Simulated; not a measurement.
# C2H8AlFO: a spread of methods and bases, part 2 of 2

Gaussian basis; the settings change from run to run. Earlier steps stand in the parts before.

### Step 8. B3LYP/def2-TZVP

Set apart from the defaults: charge +1, multiplicity 2, restricted open-shell orbitals, atoms shaken by 0.03 Å.

The input, in.yaml:

```yaml
crystal:
  periodic: [false, false, false]
  atoms:
    - {symbol: C, position_ang: [-1.741654, 0.225355, -0.851428]}
    - {symbol: Al, position_ang: [0.175839, 0.156247, -0.416482]}
    - {symbol: C, position_ang: [1.015914, -1.404513, 0.204630]}
    - {symbol: O, position_ang: [0.315914, 1.343540, 1.194424]}
    - {symbol: F, position_ang: [1.126792, 1.249708, -1.251764]}
    - {symbol: H, position_ang: [-2.354348, -0.245939, -0.099020]}
    - {symbol: H, position_ang: [-2.088860, 1.230703, -0.955199]}
    - {symbol: H, position_ang: [-1.894075, -0.301852, -1.837031]}
    - {symbol: H, position_ang: [2.108723, -1.250727, 0.555435]}
    - {symbol: H, position_ang: [0.537840, -1.956371, 1.116665]}
    - {symbol: H, position_ang: [1.089901, -2.181725, -0.524432]}
    - {symbol: H, position_ang: [0.788760, 1.011474, 1.982429]}
    - {symbol: H, position_ang: [0.898130, 2.101384, 0.864153]}
basis:
  gaussian: {orbitals: def2-TZVP}
total_charge: 1
magnetization: {spin_polarized: false, initial_magnetization: 1}
hamiltonian: {xc: {name: B3LYP}}
output: {forces: true}
```

Command:

```sh
$ dft run in.yaml --threads 4 --pin off --events-out ev --progress --plain --max-ram 10444MiB
```

Standard output, shortened:

```text
Functional definition: B3LYP
  name "B3LYP"
  cite "Stephens, Devlin, Chabalowski & Frisch, J. Phys. Chem. 98, 11623 (1994) doi:10.1021/j100096a001"
  cite "Becke, Phys. Rev. A 38, 3098 (1988) doi:10.1103/PhysRevA.38.3098"
  cite "Lee, Yang & Parr, Phys. Rev. B 37, 785 (1988) doi:10.1103/PhysRevB.37.785"
  cite "Vosko, Wilk & Nusair, Can. J. Phys. 58, 1200 (1980) doi:10.1139/p80-159"
[...]
1278 factors; their error is unknown
[...]
mean field -13563.34172154 eV, -498.4436147033 hartree, gradient 2.2e-5 eV, S^2 0.750000; 1 other end points of the search recorded, 0 dependent functions left out
[...]
reference -13563.34199090 eV, -498.4436246021 hartree; 25, 24 occupied and 184, 185 virtual orbitals, 1278 factors
Total energy: -13563.34199090 eV, -498.4436246021 hartree
Atom 0 at    -1.741654     0.225355    -0.851428 Å, force    -2.602186    -1.301282    -1.761090 eV/Å
[...]
Atom 3 at     0.315914     1.343540     1.194424 Å, force     1.359370     0.837160    -0.498607 eV/Å
Atom 4 at     1.126792     1.249708    -1.251764 Å, force    -0.479207    -0.409515    -0.111313 eV/Å
Atom 5 at    -2.354348    -0.245939    -0.099020 Å, force     0.271348    -0.475714     0.593009 eV/Å
Atom 6 at    -2.088860     1.230703    -0.955199 Å, force     0.575944     1.151447     0.049416 eV/Å
Atom 7 at    -1.894075    -0.301852    -1.837031 Å, force     0.701916     0.271182     0.849380 eV/Å
Atom 8 at     2.108723    -1.250727     0.555435 Å, force    -1.581293     0.666679    -0.739380 eV/Å
Atom 9 at     0.537840    -1.956371     1.116665 Å, force     0.265620     1.318198    -1.501594 eV/Å
Atom 10 at     1.089901    -2.181725    -0.524432 Å, force    -0.215500    -0.358488    -1.023108 eV/Å
Atom 11 at     0.788760     1.011474     1.982429 Å, force    -0.417190     0.034180    -0.091552 eV/Å
Atom 12 at     0.898130     2.101384     0.864153 Å, force    -1.044415    -0.965926     0.456059 eV/Å
Dipole moment:    -0.333307    -0.303805     0.627663 e Å
```

Wall time 6 s (4 threads of Arm Neoverse V1, shared host); peak memory 0.78 GiB.

Largest force 5.135 eV/Å.

### Step 9. PBE0-DH/def2-mTZVPP

Options: density fitting with cc-pVTZ-jkfit, a grid of angular degree 47.

The input, in.yaml:

```yaml
crystal:
  periodic: [false, false, false]
  atoms:
    - {symbol: C, position_ang: [-1.725929, 0.218294, -0.875590]}
    - {symbol: Al, position_ang: [0.165670, 0.181650, -0.398764]}
    - {symbol: C, position_ang: [1.054974, -1.439487, 0.255733]}
    - {symbol: O, position_ang: [0.331169, 1.378405, 1.224386]}
    - {symbol: F, position_ang: [1.151600, 1.267846, -1.239799]}
    - {symbol: H, position_ang: [-2.350230, -0.255330, -0.110886]}
    - {symbol: H, position_ang: [-2.095292, 1.238585, -1.016636]}
    - {symbol: H, position_ang: [-1.911248, -0.319396, -1.811372]}
    - {symbol: H, position_ang: [2.086977, -1.263742, 0.578126]}
    - {symbol: H, position_ang: [0.518785, -1.902280, 1.092271]}
    - {symbol: H, position_ang: [1.103463, -2.200431, -0.530498]}
    - {symbol: H, position_ang: [0.798461, 0.970075, 1.961253]}
    - {symbol: H, position_ang: [0.891900, 2.091113, 0.886575]}
basis:
  gaussian: {orbitals: def2-mTZVPP, fitting: {mean_field: cc-pVTZ-jkfit}, final_grid: {core_spheres: 20, valence_spheres: 16, degree: 47}}
hamiltonian: {xc: {name: PBE0-DH}}
```

Same command.

Standard output, shortened:

```text
Functional definition: PBE0-DH
  name "PBE0-DH"
  cite "Brémond & Adamo, J. Chem. Phys. 135, 024106 (2011) doi:10.1063/1.3604569"
  cite "Perdew, Burke & Ernzerhof, Phys. Rev. Lett. 77, 3865 (1996) doi:10.1103/PhysRevLett.77.3865"
[...]
677 factors; integrals over basis functions are off by at most 2.0e-1 eV
[...]
mean field -13556.69888261 eV, -498.1994948755 hartree, gradient 6.5e-6 eV, S^2 0.000000; 0 other end points of the search recorded, 0 dependent functions left out
9 core orbitals not correlated: weight in the atoms' cores, before any rotation towards them, 1.000 or more for the frozen orbitals, at most 0.000 for the correlated occupied ones
reference -13556.69890275 eV, -498.1994956156 hartree; 16, 16 occupied and 123, 123 virtual orbitals, 677 factors
second order -26.87957938 eV of doubles, -0.00000000 eV of singles
Total energy: -13560.05885018 eV, -498.3229714059 hartree
```

Wall time 2.9 s (4 threads of Arm Neoverse V1, shared host); peak memory 0.25 GiB.

### Step 10. B97M-V/6-31G

This run has atoms shaken by 0.08 Å.

The input, in.yaml:

```yaml
crystal:
  periodic: [false, false, false]
  atoms:
    - {symbol: C, position_ang: [-1.704335, 0.182074, -0.943844]}
    - {symbol: Al, position_ang: [0.211121, 0.296902, -0.355152]}
    - {symbol: C, position_ang: [0.819641, -1.416612, 0.261618]}
    - {symbol: O, position_ang: [0.291138, 1.378776, 1.251470]}
    - {symbol: F, position_ang: [1.100621, 1.336513, -1.348334]}
    - {symbol: H, position_ang: [-2.272867, -0.347420, -0.073008]}
    - {symbol: H, position_ang: [-2.054430, 1.221275, -1.020217]}
    - {symbol: H, position_ang: [-2.040195, -0.475816, -1.883198]}
    - {symbol: H, position_ang: [1.915030, -1.259320, 0.468316]}
    - {symbol: H, position_ang: [0.561485, -1.946363, 1.122975]}
    - {symbol: H, position_ang: [1.113569, -2.243102, -0.522690]}
    - {symbol: H, position_ang: [0.874695, 0.927838, 1.958457]}
    - {symbol: H, position_ang: [0.866497, 2.068910, 0.824609]}
basis:
  gaussian: {orbitals: 6-31G}
hamiltonian: {xc: {name: B97M-V}}
output: {forces: true}
```

The command is unchanged.

Standard output, shortened:

```text
Functional definition: B97M-V
  name "B97M-V"
  cite "Mardirossian & Head-Gordon, J. Chem. Phys. 142, 074111 (2015) doi:10.1063/1.4907719"
  cite "Becke, J. Chem. Phys. 107, 8554 (1997) doi:10.1063/1.475007"
  cite "Vydrov & Van Voorhis, J. Chem. Phys. 133, 244103 (2010) doi:10.1063/1.3521275"
  # Of w^i u^j: cxij and so on, Table III.
[...]
  gx(w, u) = cx00 + cx01*u + cx02*u^2 + (cx10 + cx11*u)*w
  gss(w, u) = css00 + css02*u^2 + css10*w + (css32*w^3 + css42*w^4)*u^2
  gos(w, u) = cos00 + cos01*u + cos03*u^3 + cos10*w + cos32*w^3*u^2
[...]
      + integral(e_c_pw_mod_opposite_spin*gos(b97_w_opposite, b97_u_opposite)) + vv10(b, c)
802 factors; integrals over basis functions are off by at most 2.2e-4 eV
[...]
mean field -13561.59840708 eV, -498.3795490785 hartree, gradient 7.9e-5 eV, S^2 0.000000; 0 other end points of the search recorded, 0 dependent functions left out
[...]
Atom 3 at     0.291138     1.378776     1.251470 Å, force     2.541332    -0.256404     0.775328 eV/Å
Atom 4 at     1.100621     1.336513    -1.348334 Å, force     1.056071     0.834079     0.060979 eV/Å
Atom 5 at    -2.272867    -0.347420    -0.073008 Å, force     0.745857     1.043239    -1.202285 eV/Å
Atom 6 at    -2.054430     1.221275    -1.020217 Å, force    -0.641223    -0.301796    -0.306161 eV/Å
Atom 7 at    -2.040195    -0.475816    -1.883198 Å, force     1.080520     1.744182     1.795278 eV/Å
Atom 8 at     1.915030    -1.259320     0.468316 Å, force     0.063261     0.419658     0.447327 eV/Å
Atom 9 at     0.561485    -1.946363     1.122975 Å, force    -1.359830    -0.766254     1.494284 eV/Å
Atom 10 at     1.113569    -2.243102    -0.522690 Å, force    -1.596625     1.408814     0.822379 eV/Å
Atom 11 at     0.874695     0.927838     1.958457 Å, force    -1.368659     0.778991    -0.941397 eV/Å
Atom 12 at     0.866497     2.068910     0.824609 Å, force    -0.457782     0.434481     0.588335 eV/Å
Dipole moment:     0.504763     0.229998     0.991802 e Å
```

Wall time 3.9 s (4 threads of Arm Neoverse V1, shared host).

Largest force 5.000 eV/Å, dipole 5.46 D.

### Step 11. All runs side by side

| level | charge | multiplicity | geometry | functions | energy (eV) | time |
| --- | --- | --- | --- | --- | --- | --- |
| revPBE/aug-pcseg-2 | 0 | 1 | relaxed | 418 | -13569.087 | 6 s |
| revPBE0/6-31G | 0 | 1 | relaxed | 65 | -13561.866 | 1.5 s |
| rPW86-PBE/x2c-TZVPPall | 0 | 1 | relaxed | 278 | -13609.776 | 6 s |
| rPW86-PBE/STO-3G | 1 | 2 | relaxed | 37 | -13407.527 | 3.8 s |
| B3LYP/pcseg-2 | 0 | 1 | relaxed | 266 | -13573.675 | 1.9 s |
| LC-wPBE/pcseg-2 | 0 | 1 | scaled | 266 | -13564.242 | 2.5 s |
| B3LYP/def2-TZVP | 1 | 2 | shaken | 209 | -13563.342 | 6 s |
| PBE0-DH/def2-mTZVPP | 0 | 1 | relaxed | 148 | -13560.059 | 2.9 s |
| B97M-V/6-31G | 0 | 1 | shaken | 65 | -13561.598 | 3.9 s |

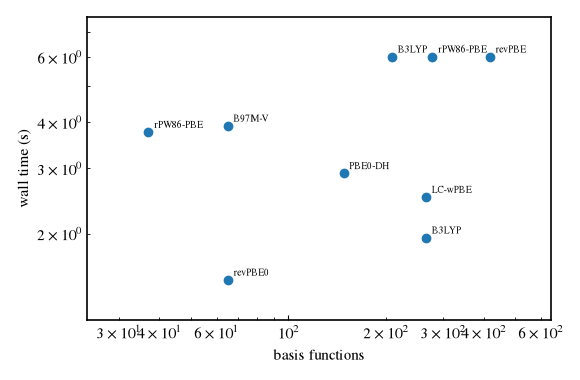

Wall time against the number of basis functions (shared host).

### Step 12. Summary of results

The summary covers parts 1 to 2.

| quantity | value |
| --- | --- |
| runs | 9 |
| quickest | revPBE0/6-31G, 1.5 s |
| slowest | revPBE/aug-pcseg-2, 6 s |
| spread of total energies, same state and geometry | 49.7 eV |

What this shows: revPBE/aug-pcseg-2 took 4 times as long as revPBE0/6-31G. The jobs differ in tasks and options as well as level. Total energies at one charge and spin differ by 50 eV between levels, so only differences within one level mean anything. Some of these runs are scalar-relativistic and others not, which shifts the totals of all-electron atoms past neon by eV; core potentials, where a basis has them, take the core out of the total altogether. At the PBE0-D4/def2-TZVP geometry and in the same state, runs without warnings or point charges leave forces up to 0.59 eV/Å (rPW86-PBE/x2c-TZVPPall), against 5.2 eV/Å where the atoms were moved.
